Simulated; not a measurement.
# Which axis? Three views of RbTe

RbTe, orthorhombic, space group Pbam (No. 55), a = 5.968 Å, b = 11.294 Å and c = 4.943 Å. This is the relaxed structure, by PBE.

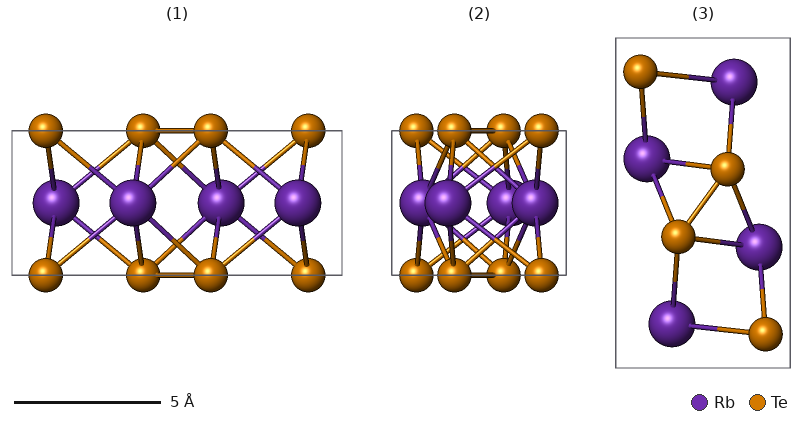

## Read from the plot

1. Panel (1) looks down which axis?
2. Panel (2) looks down which axis?
3. Panel (3) looks down which axis?

## Answers

1. Down a: its outline is spanned by b and c (11.29 by 4.94 Å), which the scale bar confirms.
2. Down b: its outline is spanned by a and c (5.97 by 4.94 Å), which the scale bar confirms.
3. Down c: its outline is spanned by a and b (5.97 by 11.29 Å), which the scale bar confirms.

Atoms that lie behind one another merge in such a view: the 12 balls drawn show at 12 places down a, 12 places down b and 8 places down c.

The run says nothing on whether this crystal structure is the stable one.

The run (cell relaxation, PBE, RbTe, 8 atoms, k-mesh 5×3×6, cutoff 420 eV) took 2.3 min on 1 thread of Arm Neoverse V2, shared host.
